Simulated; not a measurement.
# The band structure of MoTe₂, by element

Two layers of MoTe₂, with a = 3.518 Å in the plane. A PBE calculation with spin–orbit coupling by the program (a plane-wave cutoff of 420 eV and 12 × 12 × 1 k-points). The size of the dots shows how much of each state lies on each element, as shares of the weight projected on atoms.

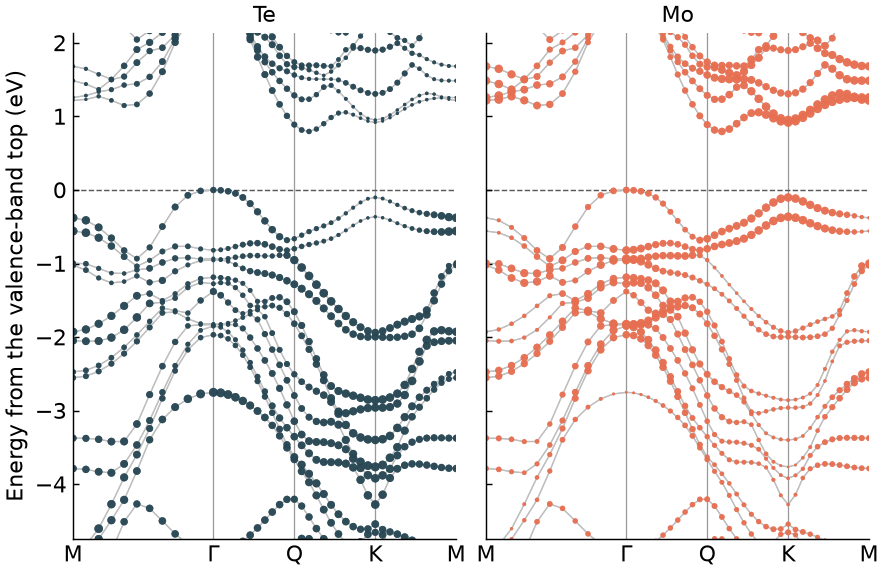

At the valence-band top, at Γ, 53 % of the weight lies on Mo and 47 % on Te. At the conduction-band bottom, between Q and K (about 18 % of the way from Q), 66 % of the weight lies on Mo and 34 % on Te. On the lines shown, the highest filled state is at Γ, the lowest empty one between Q and K (about 18 % of the way from Q). That makes an indirect gap of 0.80 eV. Vertical transitions start at 1.02 eV, at K. Gaps from PBE tend to fall short of measured ones, often by a third or more.

Measured cost: 3.9 min on 4 threads of Arm Neoverse V2, shared host (SCF, fields at the nuclei and bands, PBE+D3(BJ), spin-orbit, Te2Mo, 6 atoms, k-mesh 12×12×1, cutoff 420 eV).
